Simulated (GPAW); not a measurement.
**BaP2Ru2 (I4/mmm): the P K absorption edge**

Aim: the near-edge shape at the P K edge of BaP2Ru2 (I4/mmm), and what the core hole does to it.

Main program and level: GPAW 26.7.0; X-ray absorption from dipole matrix elements to empty bands, plane-wave PAW LDA.

**1. Starting point**

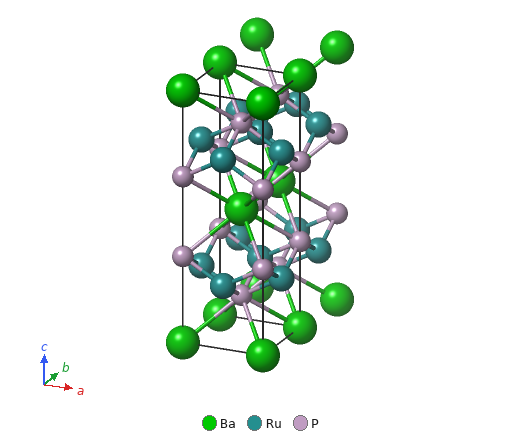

The starting structure, seen from a free direction (barium green, ruthenium teal, phosphorus pink). 1×2×1 cells are drawn. This picture shows the conventional cell, with its axes. Some periodic images of atoms are drawn too.

Coordinates:

```
Ba Ru P
1.0
    -2.01837    2.01837    6.15465
     2.01837   -2.01837    6.15465
     2.01837    2.01837   -6.15465
Ba Ru P
1 2 2
Direct
  0.00000 0.00000 0.00000
  0.25000 0.75000 0.50000
  0.75000 0.25000 0.50000
  0.34177 0.34177 0.00000
  0.65823 0.65823 0.00000
```

**2. Ground state of the crystal**

A plain self-consistent run shows whether there is a gap, which decides the set-up of the core-hole run.

scf.py reads:

```python
import numpy as np
from ase import Atoms
from ase.parallel import parprint, paropen
from gpaw import GPAW, PW, FermiDirac, Mixer, MixerDif, setup_paths
from gpaw.test import gen
setup_paths.insert(0, '.')
gen('P', name='nch1s', xcname='LDA', corehole=(1, 0, 0), write_xml=True)
from gpaw.mpi import world
world.barrier()

atoms = Atoms('BaRu2P2',
    cell=[[-2.01837147, 2.01837147, 6.15464723],
     [2.01837147, -2.01837147, 6.15464723],
     [2.01837147, 2.01837147, -6.15464723]],
    scaled_positions=[[0, 0, 0],
     [0.25, 0.75, 0.5],
     [0.75, 0.25, 0.5],
     [0.34176861, 0.34176861, 0],
     [0.65823139, 0.65823139, 0]],
    pbc=True)
atoms.calc = calc = GPAW(legacy_gpaw=True, mode=PW(430), xc='LDA', setups={3: 'nch1s'},
    kpts={'size': (9, 9, 9), 'gamma': True}, occupations=FermiDirac(0.05),
    charge=0, mixer=Mixer(0.1, 5, 50), maxiter=150,
    convergence={'density': 0.0001}, txt='scf.txt')
energy = atoms.get_potential_energy() + calc.get_reference_energy()
ef = calc.get_fermi_level()
out = dict(energy=energy, fermi=ef, forces=atoms.get_forces().tolist())
parprint(f'all-electron energy {energy:.4f} eV, Fermi level {ef:.4f} eV')
ev = np.array([[calc.get_eigenvalues(k, s) for k in range(len(calc.get_ibz_k_points()))] for s in range(calc.get_number_of_spins())])
out['homo'], out['lumo'], out['counts'] = ev[ev < ef].max(), ev[ev > ef].min(), sorted(set((ev < ef).sum((0, 2)).tolist()))
out['filled'] = (ev[:, 0] < ef).sum(1).tolist()
import json
with paropen('out.json', 'w') as f:
    json.dump(out, f)
```

The run is started by

```bash
$ OMP_NUM_THREADS=1 mpirun -n 4 gpaw python scf.py
```

Numbers of over 12 decimals in the logs are rounded to 6 here.

The log of the run:

```text
Input parameters:
  convergence: {density: 0.0001}
  kpts: {gamma: True,
         size: (9, 9, 9)}
  maxiter: 150
  mixer: {backend: pulay,
          beta: 0.1,
          method: separate,
          nmaxold: 5,
          weight: 50}
  mode: {ecut: 430.0,
         name: pw}
  occupations: {fixmagmom: False,
                name: fermi-dirac,
                width: 0.05}
  setups: {3: nch1s}

Initialize ...

[... PAW data sets ...]

Reference energy: -485899.815081  # eV

Spin-paired calculation

[... convergence settings ...]
Symmetries present (total): 8
  [... symmetry matrices ...]

729 k-points: 9 x 9 x 9 Monkhorst-Pack grid
75 k-points in the irreducible part of the Brillouin zone
       k-points in crystal coordinates                weights
   0:     0.00000000    0.00000000    0.00000000          1/729
   1:     0.11111111   -0.11111111    0.00000000          4/729
   2:     0.11111111   -0.11111111    0.11111111          4/729
   3:     0.11111111    0.00000000    0.00000000          8/729
   4:     0.11111111    0.11111111   -0.11111111          2/729
   5:     0.22222222   -0.22222222    0.00000000          4/729
   6:     0.22222222   -0.22222222    0.11111111          8/729
   7:     0.22222222   -0.22222222    0.22222222          4/729
   8:     0.22222222   -0.11111111    0.00000000         16/729
   9:     0.22222222   -0.11111111    0.11111111          8/729
          ...
  74:     0.44444444    0.44444444    0.44444444          8/729

Wave functions: Plane wave expansion
  Cutoff energy: 430.000 eV
  Number of coefficients (min, max): 2009, 2049
  Pulay-stress correction: 0.000000 eV/Ang^3 (de/decut=0.000000)
  Using FFTW library
  Wavefunction extrapolation:
    Improved wavefunction reuse through dual PAW basis

Occupation numbers: Fermi-Dirac:
  width: 0.0500  # eV

Eigensolver
   Davidson(niter=2)

Densities:
  Coarse grid: 35*35*35 grid
  Fine grid: 70*70*70 grid
  Total Charge: 0.000000

Density mixing:
  Method: separate
  Backend: pulay
  Linear mixing parameter: 0.1
  old densities: 5
  Width of damping distribution: 1.1
  Damping of long wavelength oscillations: 50

[... Hamiltonian set-up ...]
Number of atoms: 5
Number of atomic orbitals: 39
Number of bands in calculation: 36
Number of valence electrons: 52
Bands to converge: occupied

... initialized

Initializing position-dependent things.

Density initialized from atomic densities
Creating initial wave functions:
  36 bands from LCAO basis set

       P

       P Ru
            Ru

       Ba

Atomic positions and initial magnetic moments

Positions:
   0 Ba     0.000000    0.000000    0.000000    ( 0.0000,  0.0000,  0.0000)
   1 Ru     2.018371    0.000000    3.077324    ( 0.0000,  0.0000,  0.0000)
   2 Ru     0.000000    2.018371    3.077324    ( 0.0000,  0.0000,  0.0000)
   3 P      0.000000   -0.000000    4.206930    ( 0.0000,  0.0000,  0.0000)
   4 P     -0.000000    0.000000    8.102364    ( 0.0000,  0.0000,  0.0000)

Unit cell:
           periodic     x           y           z      points  spacing
  1. axis:    yes   -2.018371    2.018371    6.154647    35     0.1096
  2. axis:    yes    2.018371   -2.018371    6.154647    35     0.1096
  3. axis:    yes    2.018371    2.018371   -6.154647    35     0.0816

  Lengths:   6.784344   6.784344   6.784344
  Angles:  145.384469 145.384469  49.761947

Effective grid spacing dv^(1/3) = 0.1327

iter:   1   -42.353090
iter:   2   -41.878016   -0.68  -1.28
iter:   3   -41.156169   -1.12  -1.35
iter:   4   -41.222436   -1.57  -1.56
iter:   5   -40.950411   -2.14  -1.53
iter:   6   -40.977554   -1.76  -1.81
iter:   7   -40.913201   -3.01  -2.11
iter:   8   -40.910887   -2.63  -2.38
iter:   9   -40.900123c  -3.57  -2.41
iter:  10   -40.900068c  -4.78  -3.26
iter:  11   -40.900107c  -5.50  -3.39
iter:  12   -40.900058c  -5.64  -3.53
iter:  13   -40.900057c  -7.02  -3.84
iter:  14   -40.900055c  -7.27  -3.91
iter:  15   -40.900059c  -6.40  -4.01c
iter:  16   -40.900056c  -6.80  -4.21c
iter:  17   -40.900056c  -7.50c -4.46c

Converged after 17 iterations.

Dipole moment: (0.000000, -0.000000, 0.000000) |e|*Ang

Energy contributions relative to reference atoms: (reference = -485899.815081)

Kinetic:        +12.474794
Potential:      -14.451520
External:        +0.000000
XC:             -38.171223
Entropy (-ST):   -0.014722
Local:           -0.744746
SIC:             +0.000000
--------------------------
Free energy:    -40.907417
Extrapolated:   -40.900056

Showing only first 2 kpts
 Kpt  Band  Eigenvalues  Occupancy
  0    24      9.26871    1.30087
  0    25      9.26871    1.30087
  0    26      9.72314    0.00042
  0    27     10.56620    0.00000

  1    24      8.87641    1.99958
  1    25      8.90944    1.99919
  1    26      9.89226    0.00001
  1    27     10.64855    0.00000

Fermi level: 9.29975

No gap
No difference between direct/indirect transitions

Forces in eV/Ang:
  0 Ba    0.00000    0.00000   -0.00000
  1 Ru    0.00000    0.00000    0.00000
  2 Ru    0.00000    0.00000    0.00000
  3 P     0.00000    0.00000   -0.09081
  4 P     0.00000    0.00000    0.09081
Scalar-relativistic atomic LDA calculation for P (Phosphorus, Z=15)
Core hole in 1s state (1s occupation: 2.0)
450 radial gridpoints.
|------------------------------------------------|
|------------------------------------------------|
[... the atom generator's iteration count ...]

Energy contributions:
-------------------------
Kinetic:     +341.479749
XC:           -21.839194
Potential:   -660.402537
-------------------------
Total:       -340.761981

state      eigenvalue         ekin         rmax
-----------------------------------------------
1s^2.0 :   -76.281580   106.327718        0.068
2s^2.0 :    -6.362337    15.621703        0.420
2p^6.0 :    -4.575935    14.804944        0.354
3s^2.0 :    -0.515028     2.181743        1.565
3p^3.0 :    -0.205646     1.462587        1.827
-----------------------------------------------
(units: Bohr and Hartree)

Generating PAW setup
Kinetic energy of the core from tauc = 333.550059
Cutoffs:
rc(s)=1.800
rc(p)=1.800
rc(d)=1.800
rc(vbar)=1.620
rc(comp)=1.800
rc(nct)=1.800

Kinetic energy of the core states: 332.728503
Charge: 0.0
Core electrons: 10.0
Valence electrons: 5.0
Pseudo-core charge: 0.181656
Shape function alpha=3.086
Pseudo-electron charge 5.454854
state    eigenvalue         norm
--------------------------------
3s(2) :    -0.515028     1.126397
*s    :     0.484972
3p(3) :    -0.205646     1.006802
*p    :     0.794354
*d    :     0.000000
--------------------------------

Diagonalizing with gridspacing h=0.050

state   all-electron     PAW
-------------------------------
3s:      -0.515028    -0.515337
3p:      -0.205646    -0.205904
*d:                    0.038554
*f:                    0.072541
-------------------------------
all-electron energy -485940.7151 eV, Fermi level 9.2998 eV
```

Wall time 69 s (4 MPI ranks of Arm Neoverse V2, shared host); peak memory 0.27 GiB.

The mesh shows no gap, so the system is treated as a metal and the core electron is put at the Fermi level (neutral cell).

**3. Spectrum without a core hole, P atom 4**

This cheap baseline ignores the attraction of the hole: it shows the absorber's empty states as they are in the ground state. The data set with a hole of occupation 0 only carries the core orbital.

The absorber has 4 Ru at 2.31 Å (4-fold, site symmetry 4mm).

xas.py reads:

```python
import numpy as np
from ase import Atoms
from ase.parallel import parprint, paropen
from gpaw import GPAW, PW, FermiDirac, Mixer, MixerDif, setup_paths
from gpaw.test import gen
setup_paths.insert(0, '.')
gen('P', name='nch1s', xcname='LDA', corehole=(1, 0, 0), write_xml=True)
from gpaw.mpi import world
world.barrier()

atoms = Atoms('BaRu2P2',
    cell=[[-2.01837147, 2.01837147, 6.15464723],
     [2.01837147, -2.01837147, 6.15464723],
     [2.01837147, 2.01837147, -6.15464723]],
    scaled_positions=[[0, 0, 0],
     [0.25, 0.75, 0.5],
     [0.75, 0.25, 0.5],
     [0.34176861, 0.34176861, 0],
     [0.65823139, 0.65823139, 0]],
    pbc=True)
atoms.calc = calc = GPAW(legacy_gpaw=True, mode=PW(430), xc='LDA', setups={3: 'nch1s'},
    kpts={'size': (12, 12, 12), 'gamma': True}, occupations=FermiDirac(0.1),
    charge=0, mixer=Mixer(0.1, 5, 50), maxiter=150,
    convergence={'density': 0.0001}, txt='scf.txt')
energy = atoms.get_potential_energy() + calc.get_reference_energy()
ef = calc.get_fermi_level()
out = dict(energy=energy, fermi=ef, forces=atoms.get_forces().tolist())
parprint(f'all-electron energy {energy:.4f} eV, Fermi level {ef:.4f} eV')
ev = np.array([[calc.get_eigenvalues(k, s) for k in range(len(calc.get_ibz_k_points()))] for s in range(calc.get_number_of_spins())])
out['homo'], out['lumo'], out['counts'] = ev[ev < ef].max(), ev[ev > ef].min(), sorted(set((ev < ef).sum((0, 2)).tolist()))
out['filled'] = (ev[:, 0] < ef).sum(1).tolist()

from ase.units import Ha
from gpaw.xas import dipole_matrix_elements
nb = int(calc.get_number_of_electrons() / 2) + 73
top, nb = nb, nb + 8 + nb // 12
nscf = calc.fixed_density(kpts={'size': (11, 11, 11), 'gamma': True}, nbands=nb,
    convergence={'bands': top, 'eigenstates': 1e-5}, maxiter=60, txt='nscf.txt')
cell = atoms.cell.array
ops = [cell.T @ U.T @ np.linalg.inv(cell.T) for U in nscf.wfs.kd.symmetry.op_scc]
E = np.arange(-25, 34, 0.1)
fwhm = np.interp(E, [4, 25], [0.9, 3.5])
Y, X, zero, highest = 0, 0, 1e9, 1e9
for spin in range(nscf.get_number_of_spins()):
    wfs = nscf.wfs
    A = dipole_matrix_elements(wfs.setups[3])
    eps = np.zeros((wfs.kd.nibzkpts, nb))
    d = np.zeros((3, A.shape[1], wfs.kd.nibzkpts, nb), complex)
    for kpt in wfs.kpt_u:
        if kpt.s == spin and 3 in kpt.P_ani:
            eps[kpt.k] = kpt.eps_n * Ha
            d[:, :, kpt.k] = (kpt.weight * wfs.nspins / 2) ** 0.5 * np.inner(A, kpt.P_ani[3])
    world.sum(eps)
    world.sum(d)
    T = np.einsum('amkn,bmkn->abkn', d, d.conj()).real
    T = sum(np.einsum('ai,ijkn,bj->abkn', R, T, R) for R in ops) / len(ops)
    empty = eps > ef
    zero, highest = min(zero, eps[empty].min()), min(highest, eps[:, top - 1].min())
    lines = [(eps, T, empty)] if spin == 0 else lines + [(eps, T, empty)]
for eps, T, empty in lines:
    f = np.einsum('aakn->akn', T).reshape(3, -1)
    x = eps.ravel() - zero
    w = np.interp(x, E, fwhm) / 2.35482
    g = np.exp(-0.5 * ((E[:, None] - x) / w) ** 2) / (w * (2 * np.pi) ** 0.5)
    Y = Y + (f * empty.ravel()) @ g.T
    X = X + (f * ~empty.ravel()) @ g.T
out.update(E=E.round(2).tolist(), xas=Y.tolist(), xes=X.tolist(), zero=zero, valid=highest - zero, nk=len(eps), nb=nb)
for i in range(0, len(E), 10):
    parprint(f'{E[i]:7.2f}', *(f'{v:10.3e}' for v in Y[:, i]))
import json
with paropen('out.json', 'w') as f:
    json.dump(out, f)
```

The run is started by

```bash
$ OMP_NUM_THREADS=1 mpirun -n 4 gpaw python xas.py
```

The log of the run:

```text
Input parameters:
  convergence: {density: 0.0001}
  kpts: {gamma: True,
         size: (12, 12, 12)}
  maxiter: 150
  mixer: {backend: pulay,
          beta: 0.1,
          method: separate,
          nmaxold: 5,
          weight: 50}
  mode: {ecut: 430.0,
         name: pw}
  occupations: {fixmagmom: False,
                name: fermi-dirac,
                width: 0.1}
  setups: {3: nch1s}

Initialize ...

[...]
*p    :     0.794354
*d    :     0.000000
--------------------------------

Diagonalizing with gridspacing h=0.050

state   all-electron     PAW
-------------------------------
3s:      -0.515028    -0.515337
3p:      -0.205646    -0.205904
*d:                    0.038554
*f:                    0.072541
-------------------------------
all-electron energy -485940.7166 eV, Fermi level 9.2879 eV
[...]
32.00  3.526e-06  3.526e-06  3.530e-06
  33.00  3.881e-06  3.881e-06  3.802e-06
[key lines of the parts left out:]
Converged after 17 iterations.
Dipole moment: (0.000000, -0.000000, 0.000000) |e|*Ang
Free energy:    -40.929610
Fermi level: 9.28791
```

Wall time 5.8 min (4 MPI ranks); peak memory 0.61 GiB.

The P K spectrum, P atom 4, no core hole (energy from the lowest empty level; intensity scaled to a mean of 1 over the first 20 eV; polarised curves are means over the symmetry-equivalent atoms):

```tsv
E (eV)	isotropic	ε ⊥ c	ε ∥ c
-2.0	0.00	0.00	0.00
-0.5	0.04	0.02	0.07
1.0	0.72	0.62	0.93
2.5	0.97	0.83	1.27
4.0	1.20	1.17	1.25
5.5	1.58	1.88	0.97
7.0	0.79	0.72	0.93
8.5	1.11	1.10	1.13
10.0	1.23	1.35	1.00
11.5	0.81	0.80	0.85
13.0	0.82	0.77	0.93
14.5	0.86	0.88	0.82
16.0	0.88	0.93	0.80
17.5	1.00	1.03	0.92
19.0	0.90	0.93	0.84
20.5	0.75	0.73	0.79
22.0	0.70	0.67	0.75
23.5	0.66	0.63	0.73
25.0	0.64	0.59	0.74
26.5	0.65	0.62	0.70
28.0	0.67	0.69	0.62
29.5	0.70	0.74	0.60
31.0	0.73	0.74	0.69
```

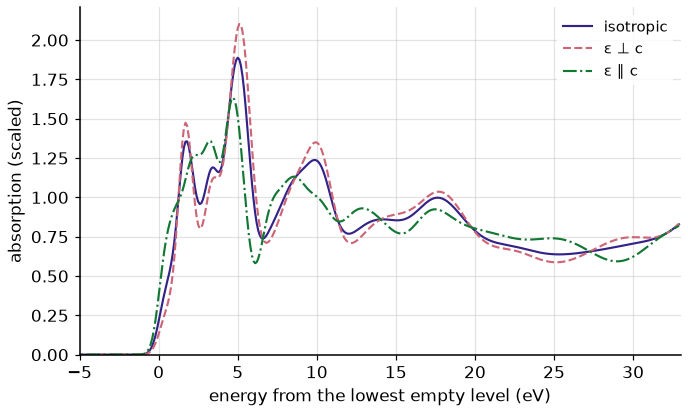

The P K edge, P atom 4, no core hole: main maxima at 1.8, 5.0 and 9.9 eV.

Main maxima below 24 eV (height): 1.8 eV (1.36), 3.4 eV (1.19), 5.0 eV (1.89), 9.9 eV (1.24) and 17.6 eV (1.00). A K edge sees empty p states on the absorber.

The same matrix elements for filled bands give the P K emission of P atom 4 (ground-state approximation; energy from the lowest empty level, largest value 1):

```tsv
E (eV)	emission
-24.0	0.00
-22.5	0.00
-21.0	0.00
-19.5	0.00
-18.0	0.00
-16.5	0.00
-15.0	0.00
-13.5	0.00
-12.0	0.00
-10.5	0.01
-9.0	0.00
-7.5	0.00
-6.0	0.28
-4.5	0.95
-3.0	0.37
-1.5	0.15
0.0	0.07
1.5	0.00
3.0	0.00
```

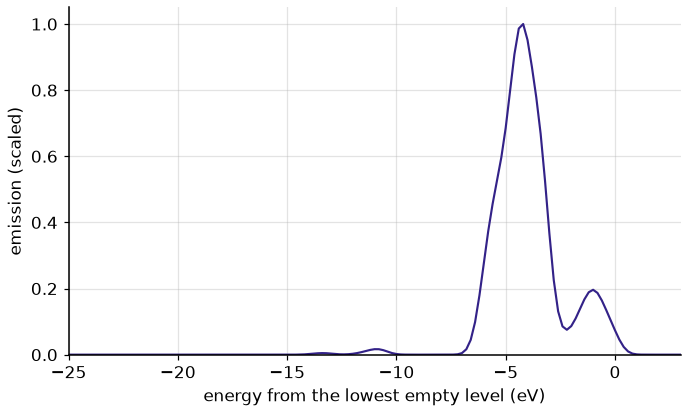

X-ray emission from the filled bands.

Emission maxima: -4.2 eV (1.00) and -1.0 eV (0.20).

**4. Supercell without a hole, the energy reference**

The photon energy needs a difference of total energies, so the cell and mesh of the coming hole run are first run without a hole.

Edit scf.py of step 2 so:

```diff
@@ -10,14 +10,29 @@
 
-atoms = Atoms('BaRu2P2',
-    cell=[[-2.01837147, 2.01837147, 6.15464723],
-     [2.01837147, -2.01837147, 6.15464723],
-     [2.01837147, 2.01837147, -6.15464723]],
+atoms = Atoms('Ba4Ru8P8',
+    cell=[[2.01837147, -2.01837147, -6.15464723],
+     [0, -8.07348589, 0],
+     [-8.07348589, 0, 0]],
     scaled_positions=[[0, 0, 0],
-     [0.25, 0.75, 0.5],
-     [0.75, 0.25, 0.5],
-     [0.34176861, 0.34176861, 0],
-     [0.65823139, 0.65823139, 0]],
+     [0, 0.5, 0],
+     [0, 0, 0.5],
+     [0, 0.5, 0.5],
+     [0.5, 0.125, 0.625],
+     [0.5, 0.625, 0.625],
+     [0.5, 0.125, 0.125],
+     [0.5, 0.625, 0.125],
+     [0.5, 0.875, 0.875],
+     [0.5, 0.375, 0.875],
+     [0.5, 0.875, 0.375],
+     [0.5, 0.375, 0.375],
+     [0.31646278, 0.1708843, 0.8291157],
+     [0.31646278, 0.6708843, 0.8291157],
+     [0.31646278, 0.1708843, 0.32911569],
+     [0.31646278, 0.6708843, 0.32911569],
+     [0.68353722, 0.32911569, 0.6708843],
+     [0.68353722, 0.8291157, 0.6708843],
+     [0.68353722, 0.32911569, 0.1708843],
+     [0.68353722, 0.8291157, 0.1708843]],
     pbc=True)
-atoms.calc = calc = GPAW(legacy_gpaw=True, mode=PW(430), xc='LDA', setups={3: 'nch1s'},
-    kpts={'size': (9, 9, 9), 'gamma': True}, occupations=FermiDirac(0.05),
+atoms.calc = calc = GPAW(legacy_gpaw=True, mode=PW(430), xc='LDA', setups={12: 'nch1s'},
+    kpts={'size': (4, 3, 3), 'gamma': True}, occupations=FermiDirac(0.1),
     charge=0, mixer=Mixer(0.1, 5, 50), maxiter=150,
```

The run is started by

```bash
$ OMP_NUM_THREADS=1 mpirun -n 4 gpaw python scf.py
```

The log of the run:

```text
Input parameters:
  convergence: {density: 0.0001}
  kpts: {gamma: True,
         size: (4, 3, 3)}
  maxiter: 150
  mixer: {backend: pulay,
          beta: 0.1,
          method: separate,
          nmaxold: 5,
          weight: 50}
  mode: {ecut: 430.0,
         name: pw}
  occupations: {fixmagmom: False,
                name: fermi-dirac,
                width: 0.1}
  setups: {12: nch1s}

Initialize ...

[...]
3s(2) :    -0.515028     1.126397
*s    :     0.484972
3p(3) :    -0.205646     1.006802
*p    :     0.794354
*d    :     0.000000
--------------------------------

Diagonalizing with gridspacing h=0.050

state   all-electron     PAW
-------------------------------
3s:      -0.515028    -0.515337
3p:      -0.205646    -0.205904
*d:                    0.038554
*f:                    0.072541
-------------------------------
all-electron energy -1943762.8252 eV, Fermi level 9.3036 eV
[key lines of the parts left out:]
Converged after 18 iterations.
Dipole moment: (0.000001, 0.000001, 0.000000) |e|*Ang
Free energy:   -163.689339
Fermi level: 9.30364
```

It took 2.5 min on 4 MPI ranks; peak memory 0.47 GiB; 10 min of CPU time.

Reference energy: -1943762.825 eV with the cores included.

(Part 1 of 3 ends here.)

[Banner, clock and machine lines of the logs are left out without a mark of their own.]

[Logs are printed without paths, hosts, clocks, repeated set-up lines and the standing remarks that a program may print on its own settings, such as how far it seeks lower states.]

[Hosts, paths, dates, database ids (printed as entryN), source tags and the programs' standing remarks are cut or masked in the printed files.]

[Lists of maxima count a maximum above −3 eV only where it reaches 4 % of the highest in the window and stands out from its surroundings by 2 % of it (1.5 % where it reaches 55 %); shoulders and weaker maxima are passed over, and of the rest the first, up to two pre-edge ones and the few strongest are named.]
